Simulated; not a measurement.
## How Bi2Pd (Urvantsevite, I4/mmm) expands on warming

Aim: the lattice, expansion, heat capacity and bulk modulus of Bi2Pd (Urvantsevite) as it warms.

Program: an electronic-structure code. Level of theory: DFT PBEsol, scalar-relativistic, plane waves, PAW; PAW set soft_1, in the first sound run; inputs show where later runs differ. Results are calculated unless marked as measured.

## 1. The structure

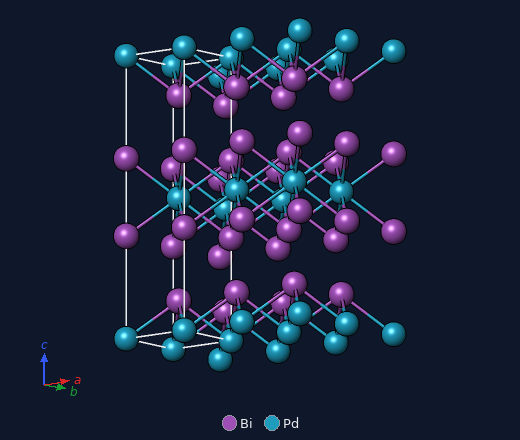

The cell as given, from a free direction (bismuth purple, palladium blue). 3×2×1 cells are drawn. This picture shows the conventional cell, with its axes. Some periodic images of atoms are drawn too.

## 2. Probe on a coarse mesh

A cheap single point shows whether the cell is a metal or an insulator and how far it is from rest; that sets the k-mesh and the occupations of what follows.

Contents of input.yaml:

```yaml
crystal:
  lattice:
    - [-1.681, 1.681, 6.4915]
    - [1.681, -1.681, 6.4915]
    - [1.681, 1.681, -6.4915]
  atoms:
    - { symbol: Bi, position: [0.363, 0.363, 0.0] }
    - { symbol: Bi, position: [0.637, 0.637, 0.0] }
    - { symbol: Pd, position: [0.0, 0.0, 0.0] }
kpoints:
  mp_grid: { grid: [8, 8, 8] }
hamiltonian:
  xc: pbesol
  pseudopotentials: { kind: paw, paw: { folder: soft_1 }, xc_functional: pbe }
scf:
  occupations: { method: gaussian, width: 0.1 }
  lower_state_search: "off"
output:
  forces: true
  stress: true
  eigenvalues: true
```

Run with:

```sh
$ dft run input.yaml --threads 18 --pin off --max-ram 92160MiB --backend cuda --events-out ev --progress --plain --runs-dir out --max-vram 78GiB
```

Numbers of over 12 decimals in the logs are rounded to 6 here.

The program printed:

```text
basis.fft_grid_basis auto: the FFT boxes are laid along the combinations [[1, 0, 1], [0, 1, 1], [0, 0, 1]] of the cell's own vectors, 3.362, 3.362 and 6.913 Å long. The dense box has 24×24×48 points. Along the cell's own vectors, as sized, it would have 48×48×48, 4.00 times as many. Of the 16 symmetry operations that the crystal satisfies within crystal.symmetry.tolerance (time reversal apart; of a slab, those that k [...]
Engine: dft, aarch64-unknown-linux-gnu
Pseudopotentials: kind: paw
Pseudopotential: Bi, paw, valence charge 15, recommended cutoff 420 eV (normal), soft_1/Bi.paw
Pseudopotential: Pd, paw, valence charge 18, recommended cutoff 420 eV (normal), soft_1/Pd.paw
Functional definition: PBEsol
  exchange = pbesol_x
  correlation = pbesol_c
device memory: the entry about to start is reckoned to put 2.2 GiB on a device that reports 121.8 GiB free (of which the cap on the GPU budget leaves the run 78.0 GiB)
GPU FFT provider: cuFFT
GPU libraries: cuBLAS 13.8.1, cuFFT 12.4.0, cuSOLVER 12.3.2
GPU matrix products: emulated (plane waves: as basis.precision tells), large ones in fixed point in workspaces of 1.00 GiB
Crystal: 3 atoms, lattice volume = 73.374 Å³
Basis set: ecut = 420 eV, 1425 PW (Γ), FFT grids on a1+a3, a2+a3, a3, exchange–correlation on 48×48×96 points (8 copies of the dense FFT grid, shifted against one another)
Bands: 29, of which v1, the nominal top of the filled ones, is band 24 counted from 1 (23 counted from 0)
Symmetry: 16 space group operations
Space group: I4/mmm (ITA 139), of the structure as read, at distance tolerance 4.2e-5 Å
k-points: 59 of 512
Non-local potential: Bi, projectors of the file, l = 0: 2, l = 1: 2, l = 2: 2, l = 3: 1
Non-local potential: Pd, projectors of the file, l = 0: 2, l = 1: 2, l = 2: 2, l = 3: 1
PAW form: soft (Blöchl's): semilocal exchange-correlation on the pseudo side does not see the compensation charge
PAW frozen core: Bi, regenerated for the run's functional, and the local potential with it (the file was generated under x = pbe(κ = 0.804, μ = 0.219515), c = pbe(β = 0.066725))
PAW frozen core: Pd, regenerated for the run's functional, and the local potential with it (the file was generated under x = pbe(κ = 0.804, μ = 0.219515), c = pbe(β = 0.066725))
PAW one-centre angular grid: Bi, 590 points (default); XC on 64 Gauss nodes
PAW one-centre angular grid: Pd, 590 points (default); XC on 64 Gauss nodes
Initial density: superposition of atomic densities (chi_scale 0.1, normalization cell, long waves kept (reshape's long-wave potential 0.04 eV rms))
Initial wavefunctions: pseudopotential atomic-orbital guess
GPU buffer pool allocated for 27648 grid points (all kernels)
GPU transforms: local potential and band sums: pruned to the plane-wave sphere, on 24×24×48
Functional: x = pbesol(κ = 0.804, μ = 0.123457), c = pbesol(β = 0.046)
SCF iter   1: F=—  HF=-31400.749309 eV  |F-HF|=—  |Δ(HF+E_count)|=         —  Δρ=1.80e-1  dr2=4.60e1  ethr=3.10e-3  ⟨swp⟩=6.2  Hψ=6910  notcnv=0
preconditioner: auto → Kerker (q_TF=auto, 2.542 Å⁻¹)  [metal: Δε(μ)=0.014 eV  Ē_g=17.332 eV  σ=0.100 eV  W_gap=0.08  n_scr=20 (ndim 8)  ℏωp=27.4 eV  f_vac=0.000  D(μ)=3.99/eV (n_scr^D=42)]
SCF iter   2: F=—  HF=-31397.665198 eV  |F-HF|=—  |Δ(HF+E_count)|=    3.08e0  Δρ=8.55e-2  dr2=1.19e1  ethr=3.10e-3  ⟨swp⟩=2.3  Hψ=3856  notcnv=0
SCF iter   3: F=—  HF=-31396.510876 eV  |F-HF|=—  |Δ(HF+E_count)|=    1.15e0  Δρ=2.24e-2  dr2=1.15e0  ethr=3.10e-3  ⟨swp⟩=2.4  Hψ=2864  notcnv=0
SCF iter   4: F=—  HF=-31396.356993 eV  |F-HF|=—  |Δ(HF+E_count)|=   1.54e-1  Δρ=5.56e-3  dr2=9.43e-2  ethr=2.40e-3  ⟨swp⟩=2.0  Hψ=2384  notcnv=0
SCF iter   5: F=—  HF=-31396.341986 eV  |F-HF|=—  |Δ(HF+E_count)|=   1.50e-2  Δρ=1.49e-3  dr2=7.94e-3  ethr=1.97e-4  ⟨swp⟩=1.9  Hψ=1836  notcnv=0
SCF iter   6: F=—  HF=-31396.340536 eV  |F-HF|=—  |Δ(HF+E_count)|=   1.45e-3  Δρ=4.23e-4  dr2=3.78e-4  ethr=1.65e-5  ⟨swp⟩=1.7  Hψ=2108  notcnv=0
SCF iter   7: F=—  HF=-31396.340418 eV  |F-HF|=—  |Δ(HF+E_count)|=   1.18e-4  Δρ=1.76e-4  dr2=7.61e-5  ethr=7.88e-7  ⟨swp⟩=2.2  Hψ=2299  notcnv=0
SCF iter   8: F=—  HF=-31396.340673 eV  |F-HF|=—  |Δ(HF+E_count)|=   2.55e-4  Δρ=4.88e-5  dr2=4.89e-6  ethr=1.58e-7  ⟨swp⟩=1.9  Hψ=1848  notcnv=0
SCF iter   9: F=-31396.340672 eV  HF=-31396.340672 eV  |F-HF|=2.03e-8  |Δ(HF+E_count)|=   8.65e-7  Δρ=1.18e-5  dr2=8.24e-8  ethr=2.08e-10  ⟨swp⟩=5.0  Hψ=10794  notcnv=0
SCF 1 converged in 9 iterations: F = -31396.340672 eV  dr2 = 8.24e-8
  greatest PAW one-centre occupation: 0.999 electrons in one spin orbital (limit 2), on the Pd atom at site 2 (counted from 0), in its partial waves of l = 0
SCF converged after 9 iterations
Free energy (F): -31396.340672 eV
Harris-Foulkes:  -31396.340672 eV  (|F-HF|=2.03e-8)
Internal energy: -31396.335938 eV  (E = F + TS)
E sigma→0 (E₀):  -31396.338305 eV
Entropy (-TS):   -0.004734 eV (-1.578 meV/atom)
Fermi energy:    14.229178 eV
--- Per-component energies (eV) ---
  E_band       = -343.748500
  E_kinetic    = 958.670698
  E_local      = -5158.605681  (includes V_loc(G=0)·N_el)
  E_nonlocal   = 1194.610894
  E_hartree    = 2059.092207
  E_xc         = -439.835161
  E_vxc        = -438.281920  (∫ρ·V_xc dr)
  E_paw        = -24764.396409  (= ΣΔE_a)
  E_vpaw       = -1018.338273  (= ΣTr[D̂ρ^β])
  E_aug_tail   = 0.000649  (compensation charges beyond the density's cutoff)
  E_ewald      = -5246.355248
  E_core_change = 0.482114  (= ΣΔE_core)
  E_smearing   = -0.004734  (= −TS)
  E_closure    = 0.000000  (closes the sum)
  Σ components = -31396.340672   (vs F -31396.340672, Δ=0.00e0)
--- Forces (eV/Å), atoms counted from 1 ---
  atom   1  Bi     0.00000000     0.00000000     0.19246577
  atom   2  Bi     0.00000000     0.00000000    -0.19246577
  atom   3  Pd     0.00000000    -0.00000000     0.00000000
  max |Σ_I F_I| component: 5.55e-17 eV/Å
--- Stress (GPa, compression-positive) ---
       -1.130311       0.000000       0.000000
        0.000000      -1.130311      -0.000000
        0.000000      -0.000000      -1.026394
  P = ⅓ Tr σ = -1.0957 GPa (-10.957 kbar)
--- Band table (eV; the first three rows and the last of 59) ---
  k-point 0: bands = [... 20 lower, 11.4451, 11.6861, 15.9092, 16.7235, 16.7235, 17.3846, 17.3846, 18.7953, ... 1 higher]
  k-point 1: bands = [... 20 lower, 11.3996, 11.4553, 14.4646, 14.8799, 15.6472, 15.9004, 17.3676, 20.9036, ... 1 higher]
  k-point 2: bands = [... 20 lower, 11.3394, 11.4235, 12.7455, 13.6709, 13.8957, 14.2895, 17.4171, 19.9690, ... 1 higher]
  k-point 58: bands = [... 20 lower, 11.4247, 11.6862, 12.5653, 15.7783, 15.7783, 18.9321, 18.9321, 20.2256, ... 1 higher]
```

Run time: 1.1 s. Hardware: 1 × NVIDIA GB200 with 18 threads of Arm Neoverse V2, shared host; peak memory 1.1 GiB.

This step gave:

- pressure: -1.096 GPa
- volume per atom: 24.46 Å³/atom
- gap on the k-mesh: 0 eV

Force by atom:

```csv
atom,x (eV/Å),y (eV/Å),z (eV/Å),size
Bi1,0.000,0.000,0.192,0.192
Bi2,0.000,0.000,-0.192,0.192
Pd3,0.000,0.000,0.000,0.000
```

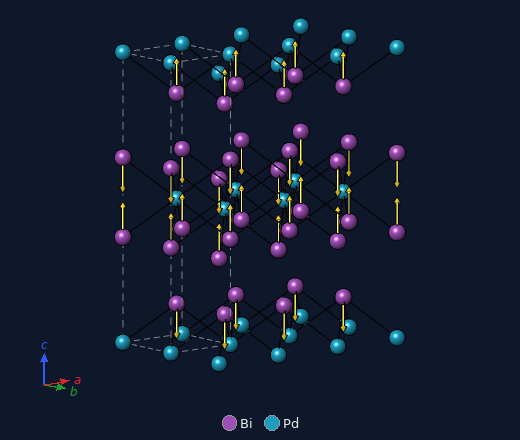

Force as arrows, the longest 0.192 eV/Å. 3×2×1 conventional cells are drawn. Some periodic images of atoms are drawn too.

The start is under -1.1 GPa at this level and looks like a metal on this mesh.

## 3. Finding the static equilibrium

Phonons are second derivatives about a minimum, so cell and atoms are relaxed first, inside the symmetry of the start.

input.yaml: that of step 2 with these lines changed.

```diff
@@ -10,3 +10,3 @@
 kpoints:
-  mp_grid: { grid: [8, 8, 8] }
+  mp_grid: { grid: [18, 18, 18] }
 hamiltonian:
@@ -21 +21,6 @@
   eigenvalues: true
+relax:
+  adjacent_minimum: "off"
+  f_tol: 0.005
+  max_steps: 80
+  cell: { stress_tol: 0.05 }
```

The program printed:

```text
[...]
Crystal: 3 atoms, lattice volume = 73.374 Å³
Basis set: ecut = 420 eV, 1425 PW (Γ), FFT grids on a1+a3, a2+a3, a3, exchange–correlation on 48×48×96 points (8 copies of the dense FFT grid, shifted against one another)
Bands: 29, of which v1, the nominal top of the filled ones, is band 24 counted from 1 (23 counted from 0)
Symmetry: 16 space group operations
[...]
k-points: 480 of 5832
[...]
SCF iter   1: F=—  HF=-31400.743311 eV  |F-HF|=—  |Δ(HF+E_count)|=         —  Δρ=1.80e-1  dr2=4.62e1  ethr=3.10e-3  ⟨swp⟩=6.2  Hψ=56543  notcnv=0
[...]
SCF iter   2: F=—  HF=-31397.733000 eV  |F-HF|=—  |Δ(HF+E_count)|=    3.01e0  Δρ=8.78e-2  dr2=1.25e1  ethr=3.10e-3  ⟨swp⟩=2.2  Hψ=31278  notcnv=0
[...]
SCF iter   9: F=-31396.342345 eV  HF=-31396.342345 eV  |F-HF|=1.79e-8  |Δ(HF+E_count)|=   6.68e-7  Δρ=1.14e-5  dr2=7.29e-8  ethr=2.08e-10  ⟨swp⟩=4.9  Hψ=86458  notcnv=0
SCF 1 converged in 9 iterations: F = -31396.342345 eV  dr2 = 7.29e-8
[...]
relax step   1: F+E_penalty+E_count = -31396.34234477 eV  Δ(F+E_penalty+E_count) = +0.000e0 eV  max|allowed force component| = 1.103e-1 eV/Å  Δτ_max = 0.0000 Å  P = -1.289 GPa  Ω = 73.374 Å³  (9 SCF iters, dr2 threshold 1.00e-7 eV, accepted)
[...]
Crystal: 3 atoms, lattice volume = 71.199 Å³
Basis set: ecut = 420 eV, 1409 PW (Γ), FFT grids on a1+a3, a2+a3, a3, exchange–correlation on 48×48×96 points (8 copies of the dense FFT grid, shifted against one another)
[...]
iter 1 solved again at ethr=6.17e-5 eV; its pass at ethr=3.10e-3 eV (dr2=2.96e-2 eV) is discarded
[...]
SCF 2 converged in 6 iterations: F = -31396.342845 eV  dr2 = 2.23e-7
relax step   2: F+E_penalty+E_count = -31396.34284461 eV  Δ(F+E_penalty+E_count) = -4.998e-4 eV  max|allowed force component| = 1.077e-1 eV/Å  Δτ_max = 0.0033 Å  P = +1.489 GPa  Ω = 71.199 Å³  energy of the carried Pulay correction = +2.457e-4 eV  (6 SCF iters, dr2 threshold 3.00e-7 eV, accepted)
[...]
SCF 3 converged in 6 iterations: F = -31396.347934 eV  dr2 = 6.19e-8
relax step   3: F+E_penalty+E_count = -31396.34793403 eV  Δ(F+E_penalty+E_count) = -5.089e-3 eV  max|allowed force component| = 1.076e-3 eV/Å  Δτ_max = 0.0016 Å  P = -0.006 GPa  Ω = 72.307 Å³  energy of the carried Pulay correction = +1.196e-4 eV  (6 SCF iters, dr2 threshold 3.00e-7 eV, accepted)
[...]
relax step   4: F+E_penalty+E_count = -31396.34803553 eV  Δ(F+E_penalty+E_count) = -1.015e-4 eV  max|allowed force component| = 1.992e-3 eV/Å  Δτ_max = 0.0009 Å  P = +0.001 GPa  Ω = 72.272 Å³  energy of the carried Pulay correction = +1.235e-4 eV  (5 SCF iters, dr2 threshold 4.29e-8 eV, accepted)
[...]
relax step   5: F+E_penalty+E_count = -31396.34807130 eV  Δ(F+E_penalty+E_count) = -3.577e-5 eV  max|allowed force component| = 1.383e-3 eV/Å  Δτ_max = 0.0000 Å  P = +0.001 GPa  Ω = 72.264 Å³  energy of the carried Pulay correction = +1.245e-4 eV  (5 SCF iters, dr2 threshold 1.04e-8 eV, accepted)
[...]
SCF iter   3: F=—  HF=-31396.347939 eV  |F-HF|=—  |Δ(HF+E_count)|=   1.24e-8  Δρ=3.60e-6  dr2=3.32e-9  ethr=4.02e-11  ⟨swp⟩=2.3  Hψ=16869  notcnv=0
[...]
SCF iter   6: F=-31396.347939 eV  HF=-31396.347939 eV  |F-HF|=1.46e-11  |Δ(HF+E_count)|=  1.09e-11  Δρ=8.34e-8  dr2=1.20e-11  ethr=1.00e-12  ⟨swp⟩=5.4  Hψ=62064  notcnv=0
SCF 6 converged in 6 iterations: F = -31396.347939 eV  dr2 = 1.20e-11
relax step   6: F+E_penalty+E_count = -31396.34793899 eV  Δ(F+E_penalty+E_count) = +1.323e-4 eV  max|allowed force component| = 1.420e-3 eV/Å  Δτ_max = 0.0000 Å  P = +0.002 GPa  Ω = 72.264 Å³  stress off target by 5.06e-3 GPa  SCF on the basis re-selected at this cell (its energy is not comparable with the rows above)  (6 SCF iters)
basis re-selected at this cell: Δ(F+E_penalty+E_count) = +1.323e-4 eV, ΔP = +0.001 GPa vs the last step (what re-selecting the basis moved, of the pressure what is left beyond the Pulay correction that the steps carried, after the strain that the cell walked since its last selection, with what the two solves' SCF thresholds leave and, on support functions, any second-order correction that the steps lacked; it is no m [...]
SCF converged after 6 iterations
Free energy (F): -31396.347939 eV
[...]
Internal energy: -31396.341748 eV  (E = F + TS)
E sigma→0 (E₀):  -31396.344844 eV
Entropy (-TS):   -0.006191 eV (-2.064 meV/atom)
Fermi energy:    14.552494 eV
[...]
--- Forces (eV/Å), atoms counted from 1 ---
  atom   1  Bi     0.00000000     0.00000000    -0.00141994
  atom   2  Bi     0.00000000     0.00000000     0.00141994
  atom   3  Pd     0.00000000     0.00000000     0.00000000
  max |Σ_I F_I| component: 3.47e-18 eV/Å
--- Stress (GPa, compression-positive) ---
        0.000193       0.000000      -0.000000
        0.000000       0.000193      -0.000000
        0.000000       0.000000       0.005062
  P = ⅓ Tr σ = 0.0018 GPa (0.018 kbar)
--- Band table (eV; the first three rows and the last of 480) ---
  k-point 0: bands = [... 20 lower, 11.7221, 11.9074, 16.3959, 16.9599, 16.9599, 17.6624, 17.6624, 19.2306, ... 1 higher]
  k-point 1: bands = [... 20 lower, 11.7241, 11.8503, 15.9560, 16.3261, 16.7107, 17.2356, 17.6732, 19.9833, ... 1 higher]
  k-point 2: bands = [... 20 lower, 11.6749, 11.7273, 15.0073, 15.3603, 16.0901, 16.3938, 17.8099, 21.1870, ... 1 higher]
  k-point 479: bands = [... 20 lower, 11.7802, 11.9075, 12.9156, 15.9744, 15.9744, 19.3000, 19.3000, 20.4836, ... 1 higher]
--- Relaxed structure (5 steps of the walk, 5 accepted, 1 SCFs on fresh bases) ---
  F+E_penalty+E_count = -31396.34793899 eV   max|allowed force component| = 1.420e-3 eV/Å   (the final SCF, on the basis selected at the relaxed cell)
  cell:  # Å, volume = 72.2639 Å³
    - [-1.680145, 1.680145, 6.399824]
    - [1.680145, -1.680145, 6.399824]
    - [1.680145, 1.680145, -6.399824]
  atoms:
    - { symbol: Bi, position: [0.363061, 0.363061, 0] }
    - { symbol: Bi, position: [0.636939, 0.636939, 0] }
    - { symbol: Pd, position: [0, 0, 0] }
```

Elapsed: 11 s, on 1 × NVIDIA GB200 with 18 threads; peak memory 1.2 GiB.

The steps of the relaxation:

```csv
step,energy less that of the first step (eV),largest force component (eV/Å),pressure (GPa),volume (Å³)
1,0.0000,0.1103,-1.29,73.37
2,-0.0005,0.1077,1.49,71.20
3,-0.0056,0.0011,-0.01,72.31
4,-0.0057,0.0020,0.00,72.27
5,-0.0057,0.0014,0.00,72.26
6*,-0.0056,0.0014,0.00,72.26
```

Relaxation steps marked * repeat the geometry before them on a plane-wave basis chosen anew for their cell, so energy and pressure can jump there.

The run keeps the 16 symmetry operations that it works with, so distortions that break them were not tested.

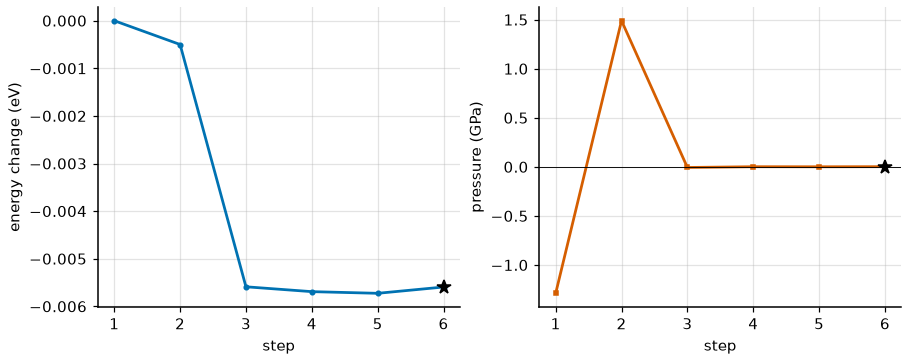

Energy and pressure along the relaxation. Stars mark steps on a basis chosen anew.

```csv
"conventional cell, symmetrised",before,after,change
a (Å),3.362,3.360,-0.1 %
b (Å),3.362,3.360,-0.1 %
c (Å),12.983,12.800,-1.4 %
volume (Å³/atom),24.46,24.09,-1.5 %
```

Final coordinates:

```cif
data_structure
_symmetry_space_group_name_H-M 'P 1'
_symmetry_Int_Tables_number 1
_cell_length_a 6.8267
_cell_length_b 6.8267
_cell_length_c 6.8267
_cell_angle_alpha 151.505
_cell_angle_beta 151.505
_cell_angle_gamma 40.737
_cell_volume 72.26
loop_
_atom_site_label
_atom_site_type_symbol
_atom_site_fract_x
_atom_site_fract_y
_atom_site_fract_z
_atom_site_occupancy
Bi1 Bi 0.36306 0.36306 0.00000 1
Bi2 Bi 0.63694 0.63694 0.00000 1
Pd3 Pd 0.00000 0.00000 0.00000 1
```

This step gave:

| Property | Result |
| --- | --- |
| pressure | 0.001816 GPa |
| volume per atom | 24.09 Å³/atom |

The relaxation ends with a largest force component of 0.0014 eV/Å and a pressure of 0.00 GPa.

## 4. Relaxing to small residual forces and stress

The relaxation is repeated with tighter thresholds on force and stress, since phonons are sensitive to what is left; a change of mesh or smearing in the input moves the cell too.

input.yaml, the sections that differ from step 3:

```yaml
crystal:
  lattice:
    - [-1.6801452152, 1.6801452152, 6.3998235988]
    - [1.6801452152, -1.6801452152, 6.3998235988]
    - [1.6801452152, 1.6801452152, -6.3998235988]
  atoms:
    - { symbol: Bi, position: [0.3630609966, 0.3630609966, 0.0] }
    - { symbol: Bi, position: [0.6369390034, 0.6369390034, 0.0] }
    - { symbol: Pd, position: [0.0, 0.0, 0.0] }
kpoints:
  mp_grid: { grid: [20, 20, 20] }
scf:
  occupations: { method: methfessel_paxton, width: 0.2 }
  lower_state_search: "off"
relax:
  adjacent_minimum: "off"
  f_tol: 0.001
  max_steps: 60
  cell: { stress_tol: 0.01 }
# hamiltonian, output: as in step 3
```

The program printed:

```text
[...]
Crystal: 3 atoms, lattice volume = 72.264 Å³
Basis set: ecut = 420 eV, 1417 PW (Γ), FFT grids on a1+a3, a2+a3, a3, exchange–correlation on 48×48×96 points (8 copies of the dense FFT grid, shifted against one another)
Bands: 29, of which v1, the nominal top of the filled ones, is band 24 counted from 1 (23 counted from 0)
Symmetry: 16 space group operations
[...]
--- Relaxed structure (5 steps of the walk, 4 accepted, 1 SCFs on fresh bases) ---
[...]
cell:  # Å, volume = 72.3162 Å³
    - [-1.681237, 1.681237, 6.396138]
    - [1.681237, -1.681237, 6.396138]
    - [1.681237, 1.681237, -6.396138]
  atoms:
    - { symbol: Bi, position: [0.363157, 0.363157, 0] }
    - { symbol: Bi, position: [0.636843, 0.636843, 0] }
    - { symbol: Pd, position: [0, 0, 0] }
[key lines of the parts left out:]
SCF converged after 6 iterations
Free energy (F): -31396.344238 eV
Fermi energy:    14.524982 eV
P = ⅓ Tr σ = 0.0007 GPa (0.007 kbar)
```

The job ended after 16 s (1 × NVIDIA GB200 with 18 threads; peak memory 1.3 GiB).

Step by step:

```csv
step,energy less that of the first step (eV),largest force component (eV/Å),pressure (GPa),volume (Å³)
1,0.0000,0.0062,0.04,72.26
2,0.0000,0.0083,-0.05,72.41
3,0.0000,0.0006,0.00,72.32
4,0.0000,0.0019,0.02,72.31
5,0.0000,0.0001,0.00,72.32
6*,0.0000,0.0001,0.00,72.32
```

Relaxation steps marked * repeat the geometry before them on a plane-wave basis chosen anew for their cell, so energy and pressure can jump there. Relaxation step 2 was tried and not accepted.

The run keeps the 16 symmetry operations that it works with, so distortions that break them were not tested.

```csv
"conventional cell, symmetrised",before,after,change
a (Å),3.360,3.362,+0.1 %
b (Å),3.360,3.362,+0.1 %
c (Å),12.800,12.792,-0.1 %
volume (Å³/atom),24.09,24.11,+0.1 %
```

Final coordinates:

```xyz
3
Lattice="-1.6812 1.6812 6.3961 1.6812 -1.6812 6.3961 1.6812 1.6812 -6.3961" Properties=species:S:1:pos:R:3 pbc="T T T"
Bi    0.0000    0.0000    4.6456
Bi    0.0000    0.0000    8.1467
Pd    0.0000    0.0000    0.0000
```

Numbers from this step:

| Property | Result |
| --- | --- |
| pressure | 6.55e-4 GPa |
| volume per atom | 24.11 Å³/atom |

The residual pressure is 6.5e-4 GPa, small enough for phonons.

(Part 1 of 3 ends here.)

[Logs are printed without paths, hosts, clocks, repeated set-up lines and the standing remarks that a program may print on its own settings, such as how far it seeks lower states.]

[Hosts, paths, dates, database ids (printed as entryN), source tags and the programs' standing remarks are cut or masked in the printed files.]

[A step with changed settings may run another functional than the one named; its input shows which.]
